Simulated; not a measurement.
**Single-point calculation, with input and output: Fe3Re**

- system: Fe3Re (8 atoms in the cell)
- method: DFT PBEsol, scalar-relativistic, plane waves, PAW, no spin polarisation

The structure derives from a Materials Project entry. Figures and captions count atoms from 1; the log counts them from 0 in places.

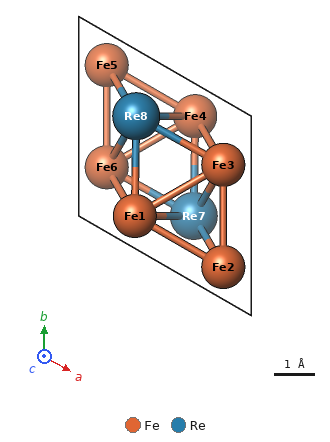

Figure 1. The structure (ball-and-stick view of the cell of the calculation, along the c axis; atoms are numbered from 1 in the order of the input). An atom can appear more than once, as a periodic image.

The input:
```yaml
crystal:
  lattice:
    - [5.094475725, 0.0, 0.0]
    - [-2.5472378625, 4.4119453969, 0.0]
    - [0.0, 0.0, 4.059677]
  atoms:
    - { symbol: Fe, position: [0.32515, 0.162575, 0.75] }
    - { symbol: Fe, position: [0.837425, 0.162575, 0.75] }
    - { symbol: Fe, position: [0.837425, 0.67485, 0.75] }
    - { symbol: Fe, position: [0.67485, 0.837425, 0.25] }
    - { symbol: Fe, position: [0.162575, 0.837425, 0.25] }
    - { symbol: Fe, position: [0.162575, 0.32515, 0.25] }
    - { symbol: Re, position: [0.66666667, 0.33333333, 0.25] }
    - { symbol: Re, position: [0.33333333, 0.66666667, 0.75] }
basis:
  ecutwfc: 420
  fft_grid_basis: typed
kpoints:
  mp_grid: { grid: [9, 9, 8] }
hamiltonian:
  xc: pbesol
  pseudopotentials: { kind: paw }
scf:
  occupations: { method: gaussian, width: 0.05 }
output:
  forces: true
  stress: true
  eigenvalues: true
  bader: true
  write_density: true
  volumetric_format: npy
```

Machine: 2 threads of Arm Neoverse N1, 98 GiB of memory available, shared host.

Command:
```bash
dft run input.yaml --threads 2 --pin off --max-ram 4096MiB --backend cpu --events-out ev --progress --plain --runs-dir out
```

Output:
```
Engine: dft, aarch64-unknown-linux-gnu
Pseudopotentials: kind: paw
Pseudopotential: Fe, paw, valence charge 16, recommended cutoff 420 eV (normal), Fe.paw
Pseudopotential: Re, paw, valence charge 15, recommended cutoff 420 eV (normal), Re.paw
Functional definition: PBEsol
  exchange = pbesol_x
  correlation = pbesol_c
Crystal: 8 atoms, lattice volume = 91.248 Å³
Basis set: ecut = 420 eV, 1783 PW (Γ), exchange–correlation on 72×72×60 points (8 copies of the dense FFT grid, shifted against one another)
Bands: 76, of which v1, the nominal top of the filled ones, is band 63 counted from 1 (62 counted from 0)
Symmetry: 24 space group operations
Space group: P63/mmc (ITA 194), of the structure as read, at distance tolerance 4.5e-5 Å
k-points: 60 of 648
Non-local potential: Fe, projectors of the file, l = 0: 3, l = 1: 2, l = 2: 3, l = 3: 1
Non-local potential: Re, projectors of the file, l = 0: 3, l = 1: 2, l = 2: 2, l = 3: 1
PAW form: soft (Blöchl's): semilocal exchange-correlation on the pseudo side does not see the compensation charge
PAW frozen core: Fe, regenerated for the run's functional, and the local potential with it (the file was generated under x = pbe(κ = 0.804, μ = 0.2195149727645171), c = pbe(β = 0.06672455060314922))
PAW frozen core: Re, regenerated for the run's functional, and the local potential with it (the file was generated under x = pbe(κ = 0.804, μ = 0.2195149727645171), c = pbe(β = 0.06672455060314922))
PAW one-centre angular grid: Fe, 590 points (default); XC on 64 Gauss nodes
PAW one-centre angular grid: Re, 590 points (default); XC on 64 Gauss nodes
Initial density: superposition of atomic densities (neutral atoms: chi_scale 0, normalization atom), corrected by the library's trained network
Initial wavefunctions: pseudopotential atomic-orbital guess
Functional: x = pbesol(κ = 0.804, μ = 0.12345679012345678), c = pbesol(β = 0.046)
SCF iter   1: F=—  HF=-48168.328025 eV  |F-HF|=—  |Δ(HF+E_count)|=         —  Δρ=3.18e-2  dr2=9.05e-1  ethr=1.77e-3  ⟨swp⟩=5.2  Hψ=14027  notcnv=0  defer=1
preconditioner: auto → Kerker (q_TF=auto, 2.879 Å⁻¹)  [metal: Δε(μ)=0.010 eV  Ē_g=4.107 eV  σ=0.050 eV  W_gap=0.11  n_scr=32 (ndim 8)  ℏωp=30.6 eV  f_vac=0.000  D(μ)=8.33/eV (n_scr^D=94)]
SCF iter   2: F=—  HF=-48168.263059 eV  |F-HF|=—  |Δ(HF+E_count)|=   6.50e-2  Δρ=1.17e-2  dr2=1.60e-1  ethr=7.18e-4  ⟨swp⟩=2.0  Hψ=5738  notcnv=0  defer=301
SCF iter   3: F=—  HF=-48168.250594 eV  |F-HF|=—  |Δ(HF+E_count)|=   1.25e-2  Δρ=3.07e-3  dr2=1.22e-2  ethr=1.27e-4  ⟨swp⟩=2.0  Hψ=5064  notcnv=0  defer=301
SCF iter   4: F=—  HF=-48168.249648 eV  |F-HF|=—  |Δ(HF+E_count)|=   9.46e-4  Δρ=5.77e-4  dr2=1.94e-4  ethr=9.68e-6  ⟨swp⟩=2.0  Hψ=5475  notcnv=0  defer=301
SCF iter   5: F=—  HF=-48168.249625 eV  |F-HF|=—  |Δ(HF+E_count)|=   2.34e-5  Δρ=1.44e-4  dr2=2.08e-5  ethr=1.54e-7  ⟨swp⟩=2.0  Hψ=6085  notcnv=0  defer=301
SCF iter   6: F=—  HF=-48168.249638 eV  |F-HF|=—  |Δ(HF+E_count)|=   1.31e-5  Δρ=4.47e-5  dr2=2.10e-6  ethr=1.65e-8  ⟨swp⟩=2.1  Hψ=5727  notcnv=0  defer=301
SCF iter   7: F=—  HF=-48168.249637 eV  |F-HF|=—  |Δ(HF+E_count)|=   2.35e-7  Δρ=1.33e-5  dr2=1.23e-7  ethr=1.66e-9  ⟨swp⟩=2.0  Hψ=5690  notcnv=0  defer=301
SCF iter   8: F=-48168.249637 eV  HF=-48168.249637 eV  |F-HF|=4.37e-9  |Δ(HF+E_count)|=   3.77e-8  Δρ=3.43e-6  dr2=9.20e-9  ethr=7.94e-11  ⟨swp⟩=8.4  Hψ=18413  notcnv=0
SCF 1 converged in 8 iterations: F = -48168.249637 eV  dr2 = 9.20e-9
  greatest PAW one-centre occupation: 1.000 electrons in one spin orbital (limit 2), on the Fe atom at site 5 (counted from 0), in its partial waves of l = 0
```

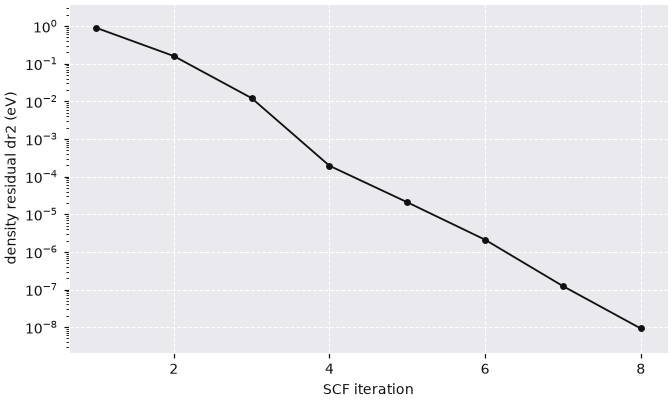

Figure 2. Convergence of the self-consistent field: density residual dr2 against the SCF iteration. The residual falls at every step.

```
SCF converged after 8 iterations
Free energy (F): -48168.249637 eV
Harris-Foulkes:  -48168.249637 eV  (|F-HF|=4.37e-9)
Internal energy: -48168.239385 eV  (E = F + TS)
E sigma→0 (E₀):  -48168.244511 eV
Entropy (-TS):   -0.010252 eV (-1.282 meV/atom)
Fermi energy:    21.604303 eV
--- Per-component energies (eV) ---
  E_band       = -1200.625242
  E_kinetic    = 3212.758506
  E_local      = -13545.076683  (includes V_loc(G=0)·N_el)
  E_nonlocal   = 1388.330899
  E_hartree    = 5662.110037
  E_xc         = -1515.041911
  E_vxc        = -1529.806694  (∫ρ·V_xc dr)
  E_paw        = -25054.148567  (= ΣΔE_a)
  E_vpaw       = -2051.048221  (= ΣTr[D̂ρ^β])
  E_aug_tail   = 0.005174  (compensation charges beyond the density's cutoff)
  E_ewald      = -18318.718573
  E_core_change = 1.541733  (= ΣΔE_core)
  E_smearing   = -0.010252  (= −TS)
  E_closure    = 0.000000  (closes the sum)
  Σ components = -48168.249637   (vs F -48168.249637, Δ=0.00e0)
--- Forces (eV/Å), atoms counted from 1 ---
  atom   1  Fe     0.02030565     0.01172347     0.00000000
  atom   2  Fe    -0.02030565     0.01172347     0.00000000
  atom   3  Fe     0.00000000    -0.02344694     0.00000000
  atom   4  Fe    -0.02030565    -0.01172347     0.00000000
  atom   5  Fe     0.02030565    -0.01172347     0.00000000
  atom   6  Fe    -0.00000000     0.02344694     0.00000000
  atom   7  Re    -0.00000000    -0.00000000     0.00000000
  atom   8  Re     0.00000000     0.00000000     0.00000000
  max |Σ_I F_I| component: 2.54e-17 eV/Å
--- Stress (GPa, compression-positive) ---
      -12.382180       0.000000       0.000000
        0.000000     -12.382180       0.000000
        0.000000       0.000000     -12.746275
  P = ⅓ Tr σ = -12.5035 GPa (-125.035 kbar)
--- Band table (eV; the first three rows and the last of 60) ---
  k-point 0: bands = ["-65.0309", "-64.9780", "-64.9780", "-64.9674", "-64.9475", "-64.9475", "-58.3884", "-58.3869", "-31.3793", "-31.3682", "-31.2896", "-31.2857", "-31.2857", "-31.2531", "-31.2531", "-31.2524", "-31.2524", "-31.1815", "-31.0887", "-31.0887", "-31.0648", "-31.0487", "-31.0487", "-31.0484", "-31.0484", "-31.0374", "-20.2950", "-20.2950", "-20.2678", "-20.2678", "-20.2547", "-20.2286", "12.3690", "16.1429", "16.5958", "16.5958", "16.6841", "16.6841", "16.8746", "16.8746", "17.0879", "17.1008", "18.0410", "19.3087", "19.6770", "19.6770", "19.8748", "19.9518", "19.9518", "20.1277", "20.1277", "20.1395", "20.1395", "20.2302", "20.5498", "20.6214", "20.6214", "20.7028", "20.7028", "20.8165", "21.0638", "21.0638", "22.1494", "22.4079", "22.6000", "22.6290", "23.1718", "23.1718", "23.3821", "23.3821", "23.4058", "23.4058", "23.9252", "23.9252", "25.3943", "25.3943"]
  k-point 1: bands = ["-65.0284", "-64.9769", "-64.9769", "-64.9697", "-64.9487", "-64.9487", "-58.3884", "-58.3870", "-31.3730", "-31.3682", "-31.3125", "-31.3125", "-31.2859", "-31.2638", "-31.2638", "-31.2185", "-31.2185", "-31.1771", "-31.0864", "-31.0864", "-31.0693", "-31.0488", "-31.0488", "-31.0474", "-31.0473", "-31.0473", "-20.2935", "-20.2935", "-20.2683", "-20.2683", "-20.2551", "-20.2312", "12.5479", "16.1410", "16.2859", "16.2859", "16.6114", "16.6114", "16.9842", "17.1811", "17.4167", "17.4167", "18.3061", "18.9023", "18.9896", "18.9896", "19.9566", "19.9876", "19.9876", "20.0680", "20.0680", "20.1572", "20.5439", "20.5439", "20.6686", "20.6686", "20.7791", "21.0368", "21.0368", "21.0758", "21.2054", "21.2054", "21.6245", "22.3979", "22.5060", "22.5934", "23.1792", "23.1792", "23.3581", "23.3581", "23.3735", "23.3735", "23.7372", "23.7372", "25.1559", "25.1559"]
  k-point 2: bands = ["-65.0215", "-64.9766", "-64.9736", "-64.9736", "-64.9520", "-64.9520", "-58.3883", "-58.3873", "-31.3675", "-31.3622", "-31.3381", "-31.3381", "-31.2906", "-31.2906", "-31.2681", "-31.1707", "-31.1707", "-31.1645", "-31.0830", "-31.0830", "-31.0820", "-31.0764", "-31.0498", "-31.0498", "-31.0456", "-31.0456", "-20.2894", "-20.2894", "-20.2700", "-20.2700", "-20.2554", "-20.2374", "13.0661", "16.0129", "16.0129", "16.0508", "16.5887", "16.5887", "16.8471", "17.4252", "18.0281", "18.0281", "18.3107", "18.3685", "18.3685", "18.7719", "19.9744", "19.9828", "19.9828", "20.1961", "20.2820", "20.2820", "20.3790", "20.3790", "20.5885", "20.6776", "20.6776", "20.8171", "21.4985", "21.4985", "22.0264", "22.0360", "22.0360", "22.0969", "22.4521", "22.5745", "23.0669", "23.0669", "23.2195", "23.2195", "23.2478", "23.2478", "23.5172", "23.5172", "24.5865", "24.5865"]
  k-point 59: bands = ["-64.9860", "-64.9860", "-64.9755", "-64.9755", "-64.9628", "-64.9628", "-58.3883", "-58.3883", "-31.3192", "-31.3192", "-31.3109", "-31.3109", "-31.2907", "-31.2907", "-31.1733", "-31.1733", "-31.1583", "-31.1583", "-31.1299", "-31.1299", "-31.1060", "-31.1060", "-31.0761", "-31.0761", "-31.0688", "-31.0688", "-20.2985", "-20.2985", "-20.2907", "-20.2907", "-20.2429", "-20.2429", "16.1667", "16.1667", "16.6598", "16.6598", "17.1020", "17.1020", "17.9353", "17.9353", "18.1913", "18.1913", "18.7086", "18.7086", "18.8876", "18.8876", "19.0057", "19.0057", "19.3580", "19.3580", "19.5265", "19.5265", "19.6035", "19.6035", "19.8966", "19.8966", "20.9571", "20.9571", "20.9642", "20.9642", "21.0000", "21.0000", "21.1437", "21.1437", "22.3129", "22.3129", "22.7047", "22.7047", "22.9173", "22.9173", "23.1895", "23.1895", "23.4336", "23.4336", "24.0611", "24.0611"]
--- Bader charges: 8 sites ---
  site symbol  charge [e]  shift [e]
     0     Fe     -0.0055     0.0014
     1     Fe     -0.0055     0.0014
     2     Fe     -0.0055     0.0014
     3     Fe     -0.0055     0.0014
     4     Fe     -0.0055     0.0014
     5     Fe     -0.0055     0.0014
     6     Re      0.0165     0.0042
     7     Re      0.0165     0.0042
  estimated error of the sums over rays = 4.6e-4 e
```

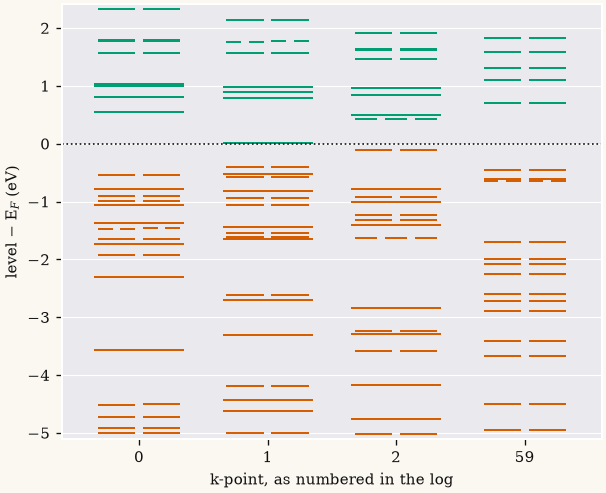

Figure 3. Kohn–Sham levels near the Fermi level (dotted) at the few k-points that the log prints; levels within 0.02 eV of each other stand side by side. The system is metallic on the full mesh.

Results in brief:

```json
{"quantity": "outcome", "value": "converged"}
{"quantity": "space group (tolerance 0.01 Å)", "value": "P6₃/mmc (194)"}
{"quantity": "electrons treated", "value": "126"}
{"quantity": "free energy", "value": "−48168.2496 eV"}
{"quantity": "Fermi energy", "value": "21.604 eV"}
{"quantity": "gap on the k-point mesh", "value": "none (metallic)"}
{"quantity": "pressure", "value": "−12.50 GPa"}
{"quantity": "largest force (length of the vector)", "value": "0.023 eV/Å"}
{"quantity": "wall time", "value": "82 s (CPU time 2.7 min)"}
{"quantity": "peak memory", "value": "0.6 GiB"}
```

Notes:

The run has no spin polarisation, so a magnetic state may lie lower. Spin–orbit coupling is left out, which matters for Re. The cell is under a tension of 12.5 GPa at this level, so it is not at its equilibrium volume.
